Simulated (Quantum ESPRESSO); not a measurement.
## GaP (F-43m): converging a phonon run

Aim: how the phonons of GaP (F-43m) move with one setting, and at what cost.

Calculated with Quantum ESPRESSO 7.5; DFT LDA, scalar-relativistic, plane waves, PseudoDojo norm-conserving pseudopotentials.

**Measured values to reproduce.**

“Temperature dependence of the optical phonon reflection band in GaP” (2021, arxiv:2105.06662) quotes from earlier work for GaP, zinc blende (literature value (Ref. 21), 300 K): Raman mode (TO at Gamma) 367.3 cm⁻¹; infrared mode (TO at Gamma) 366.3 ± 0.3 cm⁻¹.

Most raw output is cut from this account.

### 1. Set-up

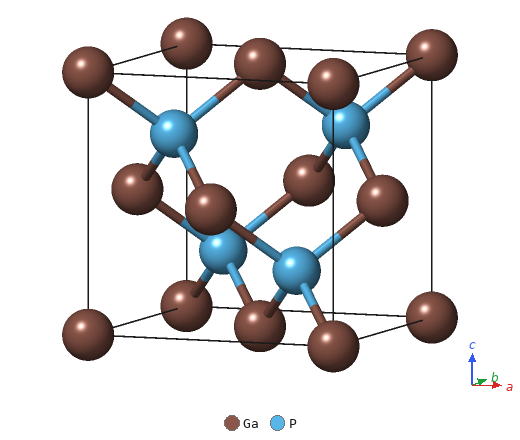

The starting structure, seen slightly off an axis (gallium brown, phosphorus blue). This picture shows the conventional cell, with its axes. Bonds to atoms that aren't drawn are left out. Some periodic images of atoms are drawn too.

Structure file:

```
CELL_PARAMETERS angstrom
-2.72525 0.00000 2.72525
0.00000 2.72525 2.72525
-2.72525 2.72525 0.00000
ATOMIC_POSITIONS crystal
Ga 0.00000 0.00000 0.00000
P 0.25000 0.25000 0.25000
```

### 2. A probe with smearing

Before anything dear is run, a loose run with smearing shows whether this is a metal and how far the cell is from rest.

File probe.in:

```
&CONTROL
  calculation = 'scf'
  prefix      = 'x'
  outdir      = './tmp'
  pseudo_dir  = './pseudo'
  tprnfor     = .true.
  tstress     = .true.
  verbosity   = 'high'
/
&SYSTEM
  ibrav       = 2
  celldm(1)   = 10.29995224
  nat         = 2
  ntyp        = 2
  ecutwfc     = 88.0
  occupations = 'smearing'
  smearing    = 'gaussian'
  degauss     = 0.01
/
&ELECTRONS
  conv_thr         = 1.0d-07
  mixing_beta      = 0.7
  electron_maxstep = 100
/
ATOMIC_SPECIES
 Ga     69.7230  Ga.upf
 P      30.9738  P.upf
ATOMIC_POSITIONS crystal
 Ga     0.000000000   0.000000000   0.000000000
 P      0.250000000   0.250000000   0.250000000
K_POINTS automatic
 6 6 6 0 0 0
```

On the command line:

```
$ OMP_NUM_THREADS=1 mpirun -n 4 pw.x -nk 4 -in probe.in > probe.out
```

Run time: 3.8 s. Hardware: 4 MPI ranks of Arm Neoverse V1, shared host; 15 s of CPU time.

Numbers from this step:

* volume per atom: 20.24 Å³
* pressure: -2.889 GPa
* gap on the k-mesh: 1.498 eV

A gap of 1.5 eV opens on this mesh, so the crystal is taken as an insulator; the start stands at -2.9 GPa.

### 3. Relaxing the cell and atoms

The relaxation runs at a cutoff a fifth above that of the response, since stress converges more slowly with the basis than frequencies do. Forces and stress are brought to rest with tight thresholds.

File relax.in:

```
&CONTROL
  calculation   = 'vc-relax'
  prefix        = 'x'
  outdir        = './tmp'
  pseudo_dir    = './pseudo'
  tprnfor       = .true.
  tstress       = .true.
  forc_conv_thr = 2.0d-05
  etot_conv_thr = 1.0d-07
  nstep         = 40
/
&SYSTEM
  ibrav       = 2
  celldm(1)   = 10.29995224
  nat         = 2
  ntyp        = 2
  ecutwfc     = 106
  occupations = 'fixed'
  nbnd        = 11
/
&ELECTRONS
  conv_thr         = 1.0d-11
  mixing_beta      = 0.7
  electron_maxstep = 100
/
&IONS
/
&CELL
  press_conv_thr = 0.2
/
ATOMIC_SPECIES
 Ga     69.7230  Ga.upf
 P      30.9738  P.upf
ATOMIC_POSITIONS crystal
 Ga     0.000000000   0.000000000   0.000000000
 P      0.250000000   0.250000000   0.250000000
K_POINTS automatic
 8 8 8 0 0 0
```

On the command line:

```
$ OMP_NUM_THREADS=1 mpirun -n 4 pw.x -nk 4 -in relax.in > relax.out
```

The job ended after 45 s (4 MPI ranks).

Relaxation path:

```
step  energy less that of the first step (eV)  largest force (eV/Å)  pressure (GPa)  volume (Å³)
   1                                   0.0000                0.0000           -2.92        40.48
   2                                  -0.0087                0.0000           -1.73        39.88
   3                                  -0.0131                0.0000            0.12        39.04
   4                                  -0.0131                0.0000            0.00        39.09
   5                                  -0.0131                0.0000            0.00        39.09
   6                                  -0.0130                0.0000            0.00        39.09
```

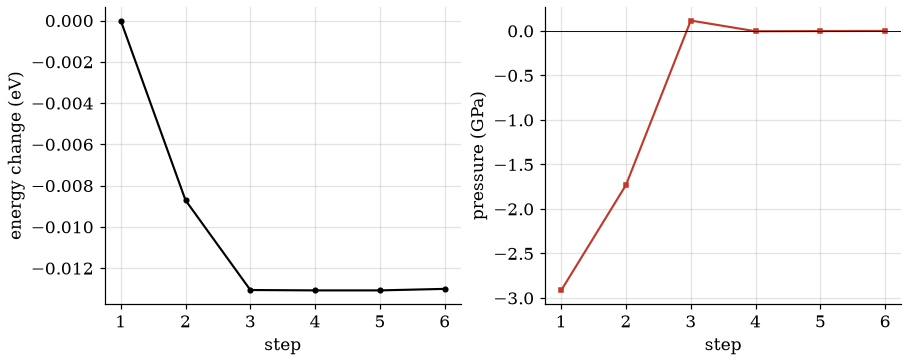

Energy and pressure along the relaxation.

```
conventional cell, symmetrised  before  after  change
                         a (Å)   5.451  5.387  -1.2 %
                         b (Å)   5.451  5.387  -1.2 %
                         c (Å)   5.451  5.387  -1.2 %
              volume (Å³/atom)   20.24  19.54  -3.4 %
```

The relaxed structure:

```cif
data_structure
_symmetry_space_group_name_H-M 'P 1'
_symmetry_Int_Tables_number 1
_cell_length_a 3.8094
_cell_length_b 3.8094
_cell_length_c 3.8094
_cell_angle_alpha 60.000
_cell_angle_beta 60.000
_cell_angle_gamma 60.000
_cell_volume 39.09
loop_
_atom_site_label
_atom_site_type_symbol
_atom_site_fract_x
_atom_site_fract_y
_atom_site_fract_z
_atom_site_occupancy
Ga1 Ga 0.00000 0.00000 0.00000 1
P2 P 0.25000 0.25000 0.25000 1
```

The last row of the table of steps is pw.x's closing run on a basis chosen anew for the final cell, so its energy can jump.

This step gave:

- volume per atom: 19.54 Å³
- pressure: 0 GPa
- gap on the k-mesh: 1.438 eV

The volume changes by -3.4 % from the cell with which this run began.

### 4. Ground state

Perturbation theory inherits every error of the wavefunctions, so the threshold is set near the limit of the arithmetic. With a gap, occupations are fixed, which also allows the response to an electric field.

File scf.in:

```
&CONTROL
  calculation = 'scf'
  prefix      = 'x'
  outdir      = './tmp'
  pseudo_dir  = './pseudo'
  tprnfor     = .true.
  tstress     = .true.
/
&SYSTEM
  ibrav       = 2
  celldm(1)   = 10.18056104
  nat         = 2
  ntyp        = 2
  ecutwfc     = 88.0
  occupations = 'fixed'
  nbnd        = 11
/
&ELECTRONS
  conv_thr         = 1.0d-12
  mixing_beta      = 0.7
  electron_maxstep = 100
/
ATOMIC_SPECIES
 Ga     69.7230  Ga.upf
 P      30.9738  P.upf
ATOMIC_POSITIONS crystal
 Ga     0.000000000   0.000000000   0.000000000
 P      0.250000000   0.250000000   0.250000000
K_POINTS automatic
 8 8 8 0 0 0
```

On the command line:

```
$ OMP_NUM_THREADS=1 mpirun -n 4 pw.x -nk 4 -in scf.in > scf.out
```

Elapsed: 9.1 s, on 4 MPI ranks.

This step gave:

- pressure: 0.001 GPa

The cell stands at 0.001 GPa, close enough for phonons.

### 5. Zone-centre response

At q = 0 one unit cell holds all displacements; symmetry groups them into irreducible representations that are solved one by one. The response to a field gives ε∞ and the Born charges, which polar modes need.

File ph.in:

```
phonons
&INPUTPH
  prefix = 'x'
  outdir = './tmp'
  fildyn = 'g.dyn'
  tr2_ph = 1.0d-18
  epsil  = .true.
/
0.000000000000 0.000000000000 0.000000000000
```

On the command line:

```
$ OMP_NUM_THREADS=1 mpirun -n 4 ph.x -nk 4 -in ph.in > ph.out
```

Run time: 3.6 min. Hardware: 4 MPI ranks.

Numbers from this step:

```
miss of the charge sum rule                                       : 0.1193 e
largest acoustic frequency at the zone centre before the sum rule : 3.14 cm⁻¹
highest optical zone-centre mode (no LO-TO term)                  : 365.3 cm⁻¹
lowest optical zone-centre mode                                   : 365.3 cm⁻¹
mean high-frequency dielectric constant                           : 11.59
largest Born charge in size (third of the trace)                  : 2.160 e
```

Born charge (rows field, columns displacement), before the sum rule (e), principal values of the symmetric part by kind of site:

| atom | atoms with these values | low | middle | high | mean |
| --- | --- | --- | --- | --- | --- |
| Ga1 | 1 | 2.04 | 2.04 | 2.04 | 2.04 |
| P2 | 1 | -2.16 | -2.16 | -2.16 | -2.16 |

In full for P2:

```
-2.16  0.00  0.00
 0.00 -2.16  0.00
 0.00  0.00 -2.16
```

High-frequency dielectric tensor:

```
11.59  0.00  0.00
 0.00 11.59  0.00
 0.00  0.00 11.59
```

The acoustic modes at Γ come out as far as 3.1 cm⁻¹ from zero, where they should vanish, a small numerical error; the Born charges miss their sum rule by 0.12 e, too much: mesh or cutoff is short for the field response.

### 6. Modes with the sum rule

A rigid shift of the crystal must cost nothing, but grids and finite bases break this; the acoustic sum rule is imposed before the matrix is diagonalised again. With Born charges the intensities follow, and the static dielectric tensor.

File dynmat.in:

```
&INPUT
  fildyn = 'g.dyn'
  asr    = 'simple'
  fileig = 'dynmat.eig'
  lperm  = .true.
/
```

On the command line:

```
$ dynmat.x -in dynmat.in > dynmat.out
```

Wall time 0.46 s (1 thread).

This step gave:

- mean static dielectric constant: 13.53

Unit eigenvectors of the mass-weighted matrix after the sum rule; no LO-TO term. Modes at Γ, with each element's share of the kinetic energy:

| mode | frequency (cm⁻¹) | symmetry | Ga % | P % |
| --- | --- | --- | --- | --- |
| 1 | 0.0 | acoustic | 69 | 31 |
| 2 | 0.0 | acoustic | 69 | 31 |
| 3 | 0.0 | acoustic | 69 | 31 |
| 4 | 365.3 | T2 | 31 | 69 |
| 5 | 365.3 | T2 | 31 | 69 |
| 6 | 365.3 | T2 | 31 | 69 |

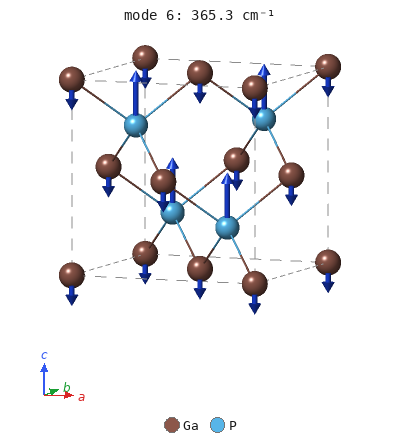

Displacement patterns of mode 6 at Γ; arrows are exaggerated. Bonds to atoms that aren't drawn are left out. Some periodic images of atoms are drawn too.

Degenerate modes summed, no LO-TO term. Infrared lines, with heights relative to the strongest:

```csv
position (cm⁻¹),lines merged,label,"IR intensity, relative"
365,3,T2,100
```

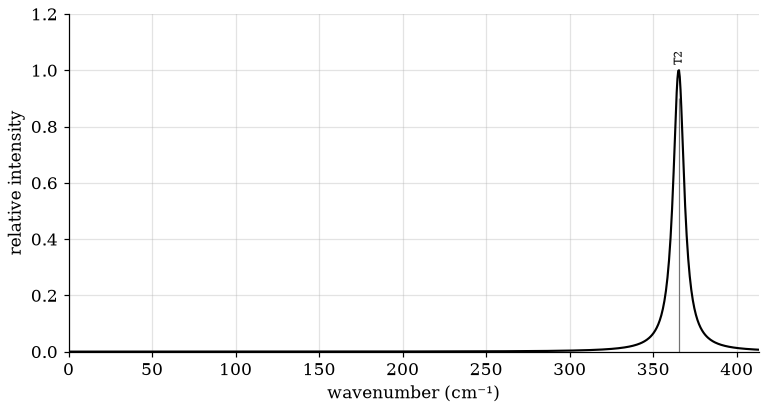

The infrared spectrum, broadened with Lorentzians of width 8 cm⁻¹; bars mark the lines.

Static dielectric tensor (ions relaxed, fixed cell):

```
13.53  0.00  0.00
 0.00 13.53  0.00
 0.00  0.00 13.53
```

The rule moves no optical mode by more than 0.1 cm⁻¹.

### 7. Modes along a direction of q (1 0 0)

A longitudinal polar mode sets up a macroscopic field that stiffens it; the term hangs on the direction from which q goes to zero.

File dynmat.in:

```
&INPUT
  fildyn = 'g.dyn'
  asr    = 'simple'
  fileig = 'dynmat.eig'
  q(1)   = 1.0
  q(2)   = 0.0
  q(3)   = 0.0
/
```

On the command line:

```
$ dynmat.x -in dynmat.in > dynmat.out
```

Run time: 0.45 s. Hardware: 1 thread.

Read from the output:

| Property | Result |
| --- | --- |
| highest mode moved by the LO-TO term | 394.7 cm⁻¹ |

Zone-centre frequencies as printed; negative means imaginary. Modes:

```
mode  frequency (cm⁻¹)
   1                 0
   2                 0
   3                 0
   4             365.3
   5             365.3
   6             394.7
```

The field moves one mode, from 365 to 395 cm⁻¹; the others stay.

### 8. Ground state, k mesh 4×4×4

The response is a sum over the zone, so the k mesh is scanned at a fixed cell.

scf.in, as its differences from that of step 4:

```diff
@@ -29,2 +29,2 @@
 K_POINTS automatic
- 8 8 8 0 0 0
+ 4 4 4 0 0 0
```

On the command line:

```
$ OMP_NUM_THREADS=1 mpirun -n 4 pw.x -nk 4 -in scf.in > scf.out
```

Run time: 3.2 s. Hardware: 4 MPI ranks.

### 9. Linear response at Γ, k mesh 4×4×4

It starts from a fresh copy of the ground state of step 8.

ph.in, as its differences from that of step 5:

```diff
@@ -4,3 +4,3 @@
   outdir = './tmp'
-  fildyn = 'g.dyn'
+  fildyn = 's.dyn'
   tr2_ph = 1.0d-18
```

On the command line:

```
$ OMP_NUM_THREADS=1 mpirun -n 4 ph.x -nk 4 -in ph.in > ph.out
```

It took 58 s on 4 MPI ranks.

### 10. Self-consistent run for the response, k mesh 6×6×6

scf.in, as its differences from that of step 8:

```diff
@@ -29,2 +29,2 @@
 K_POINTS automatic
- 4 4 4 0 0 0
+ 6 6 6 0 0 0
```

On the command line:

```
$ OMP_NUM_THREADS=1 mpirun -n 4 pw.x -nk 4 -in scf.in > scf.out
```

Wall time 4.5 s (4 MPI ranks); 18 s of CPU time.

### 11. Zone-centre response, k mesh 6×6×6

It starts from a fresh copy of the ground state of step 10.

ph.in is that of step 9.

On the command line:

```
$ OMP_NUM_THREADS=1 mpirun -n 4 ph.x -nk 4 -in ph.in > ph.out
```

Elapsed: 1.9 min, on 4 MPI ranks; 7.4 min of CPU time.

### 12. Linear response at Γ, k mesh 8×8×8

It starts from a fresh copy of the ground state of step 4.

ph.in is that of step 11.

Wall time 3.6 min (4 MPI ranks); 14 min of CPU time.

The highest optical mode without the LO-TO term lies at 365.3 cm⁻¹, -0.4 from the run before.

### 13. Self-consistent run for the response, k mesh 10×10×10

scf.in, as its differences from that of step 10:

```diff
@@ -29,2 +29,2 @@
 K_POINTS automatic
- 6 6 6 0 0 0
+ 10 10 10 0 0 0
```

On the command line:

```
$ OMP_NUM_THREADS=1 mpirun -n 4 pw.x -nk 4 -in scf.in > scf.out
```

Elapsed: 13 s, on 4 MPI ranks.

### 14. Zone-centre response, k mesh 10×10×10

It starts from a fresh copy of the ground state of step 13.

ph.in is that of step 12.

On the command line:

```
$ OMP_NUM_THREADS=1 mpirun -n 4 ph.x -nk 4 -in ph.in > ph.out
```

It took 5.5 min on 4 MPI ranks.

The highest optical mode without the LO-TO term lies at 365.2 cm⁻¹, -0.1 from the run before.

### 15. Self-consistent run for the response, k mesh 12×12×12

scf.in, as its differences from that of step 13:

```diff
@@ -29,2 +29,2 @@
 K_POINTS automatic
- 10 10 10 0 0 0
+ 12 12 12 0 0 0
```

On the command line:

```
$ OMP_NUM_THREADS=1 mpirun -n 4 pw.x -nk 4 -in scf.in > scf.out
```

It took 19 s on 4 MPI ranks; 77 s of CPU time.

### 16. Zone-centre response, k mesh 12×12×12

It starts from a fresh copy of the ground state of step 15.

ph.in is that of step 14.

On the command line:

```
$ OMP_NUM_THREADS=1 mpirun -n 4 ph.x -nk 4 -in ph.in > ph.out
```

Run time: 8.3 min. Hardware: 4 MPI ranks; 33 min of CPU time.

The highest optical mode without the LO-TO term lies at 365.2 cm⁻¹, -0.0 from the run before.

### 17. Ground state, k mesh 14×14×14

scf.in, as its differences from that of step 15:

```diff
@@ -29,2 +29,2 @@
 K_POINTS automatic
- 12 12 12 0 0 0
+ 14 14 14 0 0 0
```

On the command line:

```
$ OMP_NUM_THREADS=1 mpirun -n 4 pw.x -nk 4 -in scf.in > scf.out
```

The job ended after 29 s (4 MPI ranks).

### 18. Linear response at Γ, k mesh 14×14×14

It starts from a fresh copy of the ground state of step 17.

ph.in is that of step 16.

On the command line:

```
$ OMP_NUM_THREADS=1 mpirun -n 4 ph.x -nk 4 -in ph.in > ph.out
```

Wall time 12 min (4 MPI ranks).

The highest optical mode without the LO-TO term lies at 365.2 cm⁻¹, -0.0 from the run before.

### 19. Ground state, k mesh 16×16×16

scf.in, as its differences from that of step 17:

```diff
@@ -29,2 +29,2 @@
 K_POINTS automatic
- 14 14 14 0 0 0
+ 16 16 16 0 0 0
```

On the command line:

```
$ OMP_NUM_THREADS=1 mpirun -n 4 pw.x -nk 4 -in scf.in > scf.out
```

Wall time 41 s (4 MPI ranks); 2.7 min of CPU time.

### 20. Zone-centre response, k mesh 16×16×16

It starts from a fresh copy of the ground state of step 19.

ph.in is that of step 18.

On the command line:

```
$ OMP_NUM_THREADS=1 mpirun -n 4 ph.x -nk 4 -in ph.in > ph.out
```

The job ended after 17 min (4 MPI ranks; 69 min of CPU time).

The highest optical mode without the LO-TO term lies at 365.2 cm⁻¹, +0.0 from the run before.

### 21. The series together: k divisions

No sum rule. Series, by row:

```
k divisions (longest)  mode 1 (cm⁻¹)  mode 2 (cm⁻¹)  mode 3 (cm⁻¹)  mode 4 (cm⁻¹)  mode 5 (cm⁻¹)  mode 6 (cm⁻¹)  mean ε∞  pressure (GPa)  CPU time (s)
                    4           2.67           2.67           2.67          367.8          367.8          367.8    20.27            0.46           243
                    6           1.86           1.86           1.86          365.6          365.6          365.6    13.44            0.03         463.8
                    8           3.14           3.14           3.14          365.3          365.3          365.3    11.59               0           905
                   10           2.85           2.85           2.85          365.2          365.2          365.2    10.99               0          1373
                   12           2.65           2.65           2.65          365.2          365.2          365.2    10.79            0.01          2063
                   14           2.61           2.61           2.61          365.2          365.2          365.2    10.72            0.01          3000
                   16           2.69           2.69           2.69          365.2          365.2          365.2    10.69            0.01          4275
```

Shifts of the modes along the series. Frequency less that of the tightest run, optical mode 1 against k divisions:

```csv
k divisions,"frequency less that of the tightest run, optical mode 1 (cm⁻¹)"
4.00,2.68
6.00,0.48
8.00,0.12
10.00,0.03
12.00,0.01
14.00,0
16.00,0
```

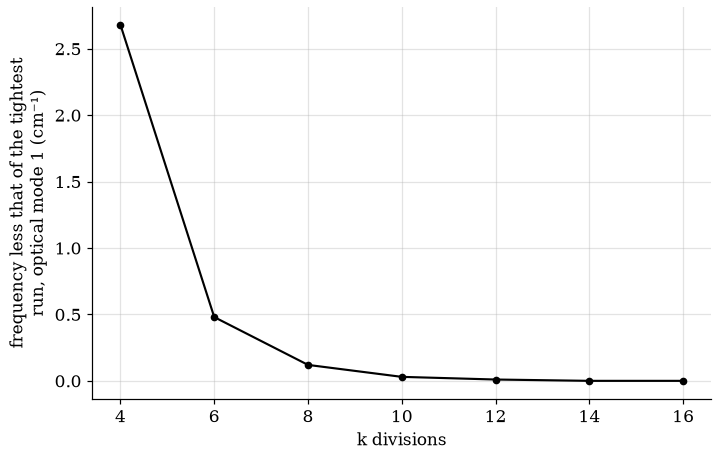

Frequency less that of the tightest run, optical mode 1 against k divisions.

The optical modes lie up to 2.7 cm⁻¹ from the reference run of the series, and 0.00 cm⁻¹ in the run next to it. These are the frequencies of ph.x before the sum rule.

### 22. Outcome

| Quantity | Value |
| --- | --- |
| space group after relaxation | F-43m |
| volume per atom | 19.5 Å³ |
| gap on the k-mesh | 1.44 eV |
| highest optical zone-centre mode (no LO-TO term) | 365.3 cm⁻¹ |
| highest mode moved by the LO-TO term (probably not converged in the k mesh) | 394.7 cm⁻¹ |
| mean high-frequency dielectric constant (probably not converged in the k mesh) | 11.6 |
| largest Born charge in size (third of the trace) (probably not converged in the k mesh) | 2.16 e |
| mean static dielectric constant (probably not converged in the k mesh) | 13.5 |
| imaginary optical modes at the zone centre (no q mesh in this session) | none |
| shift between the two tightest values of k divisions | 0 cm⁻¹ |

In words: The step to the tightest k divisions moves no mode (acoustic ones at Γ apart) by more than 0.05 cm⁻¹, and from k divisions 6 on these modes hold within 1 cm⁻¹ of the tightest run. Over the series in k divisions the highest listed mode runs from 365.2 to 367.8 cm⁻¹ and the CPU time spans a factor of 18. At the LDA level the optical modes of GaP (F-43m) at the zone centre (no LO-TO term) lie at 365 cm⁻¹. Along the directions run, the highest mode that the macroscopic field moves lies at 395 cm⁻¹. Lattice motion raises the mean dielectric constant from 11.59 to 13.53. The Born charges miss their sum rule by 0.12 e, a sign that the k mesh or the cutoff is short for the field response. ε∞, the Born charges and what follows from them are probably not converged in the k mesh. The Lyddane-Sachs-Teller relation holds: (ωLO/ωTO)² is 1.17 and ε₀/ε∞ is 1.17. These are harmonic frequencies at zero temperature: anharmonic shifts and linewidths and thermal expansion are left out.

Computed beside measured:

| quantity | measured | LDA PseudoDojo norm-conserving, Quantum ESPRESSO |
| --- | --- | --- |
| Raman mode, TO at Gamma (cm⁻¹) | 367.3 | 365 (-0.5 %) |
| infrared mode, TO at Gamma (cm⁻¹) | 366.3 | 365 (-0.3 %) |

Measured values from arxiv:2105.06662 (2021).

**Verdict.** The Raman mode is off by -0.5 %: good agreement. The infrared mode is off by -0.3 %: good agreement. The grades are ours: good and fair within 3 and 7 % for the Raman mode and 3 and 7 % for the infrared mode. For Raman mode and infrared mode the calculation has a static lattice, without zero-point motion or thermal expansion (measured at up to 300 K). Limits of convergence are named above.

[Host names and launcher messages were left out of these logs when they were recorded.]

[Logs are printed without paths, hosts, clocks, repeated set-up lines and the standing remarks that a program may print on its own settings, such as how far it seeks lower states.]

[Hosts, paths, dates, database ids (printed as entryN), source tags and the programs' standing remarks are cut or masked in the printed files.]
